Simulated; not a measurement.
**Run report: C₂H₃ClCuN, single-point calculation**

C₂H₃ClCuN, computed with RKS PBE-D4/def2-SVP.

The geometry comes from this level: B3LYP-D4/def2-SVP.

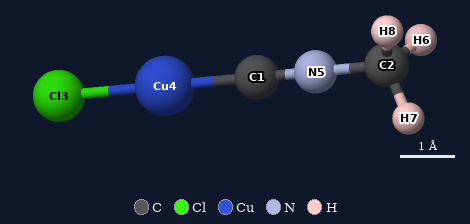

**Figure 1.** The structure as given in the input (ball-and-stick view, seen at a tilt; atoms are numbered from 1 in the order of the input). Sticks mark near contacts.

Key numbers:

| quantity | value |
| --- | --- |
| outcome | converged |
| total energy | −60748.5394 eV |
| mean-field energy | −60748.3835 eV |
| dispersion energy | −0.1559 eV |
| SCF solution under orbital rotations | stable |
| HOMO | −5.19 eV |
| LUMO | −1.82 eV |
| hardware | 2 threads of Arm Neoverse V1, 23 GiB of memory available, shared host |
| wall time | 1.9 s (CPU time 3.5 s) |
| peak memory | 0.15 GiB |

Input file:
```yaml
crystal:
  periodic: [false, false, false]
  atoms:
    - {symbol: C, position_ang: [-0.002190, 0.003245, -0.855877]}
    - {symbol: C, position_ang: [0.004408, -0.006924, 1.726252]}
    - {symbol: Cl, position_ang: [-0.012138, 0.019434, -4.796243]}
    - {symbol: Cu, position_ang: [-0.006954, 0.010781, -2.687673]}
    - {symbol: N, position_ang: [0.000909, -0.001487, 0.311762]}
    - {symbol: H, position_ang: [0.289467, 0.986785, 2.103685]}
    - {symbol: H, position_ang: [0.725062, -0.751987, 2.096001]}
    - {symbol: H, position_ang: [-0.998565, -0.259848, 2.102084]}
basis:
  gaussian: {orbitals: def2-SVP, initial_orbitals: start.molden}
hamiltonian: {xc: pbe, dispersion: d4}
scf: {omitted_lower_state_checks: [starts]}
output: {orbitals: {seedname: orbitals}}
```

Launched with:
```bash
dft run in.yaml --threads 2 --pin off --events-out ev --progress --plain --max-ram 4352MiB
```

What the program printed:
```
Functional definition: PBE
  name "PBE"
  cite "Perdew, Burke & Ernzerhof, Phys. Rev. Lett. 77, 3865 (1996) doi:10.1103/PhysRevLett.77.3865"
  parent pbe
  parameter kappa = 0.804
  parameter beta = 0.06672455060314922
  exchange = pbe_x(kappa = kappa, mu = beta*pi^2/3)
  correlation = pbe_c(beta = beta)
these checks for a lower state are left out or cut short: starts
1241 factors; their error is unknown
mean field evaluation 1: about -60748.1346 eV, gradient 1.1e1 eV
mean field evaluation 2: about -60748.4426 eV, gradient 6.5e-1 eV
mean field evaluation 4: about -60748.3834 eV, gradient 1.9e-1 eV
mean field -60748.38344937 eV, -2232.4619150310 hartree, gradient 9.0e-5 eV, S^2 0.000000; 0 other end points of the search recorded, 0 dependent functions left out
reference -60748.38350772 eV, -2232.4619171755 hartree; 34, 34 occupied and 72, 72 virtual orbitals, 1241 factors
Total energy: -60748.53944858 eV, -2232.4676478963 hartree
Checks for a lower state left out: starts
```

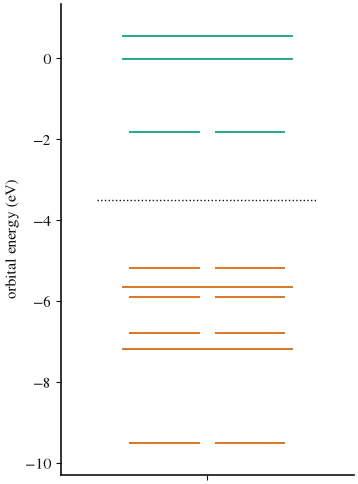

**Figure 2.** Orbital energies near the frontier; the dotted line parts filled from empty levels, and levels within 0.02 eV of each other stand side by side. Highest filled −5.19 eV, lowest empty −1.82 eV, 3.37 eV apart.
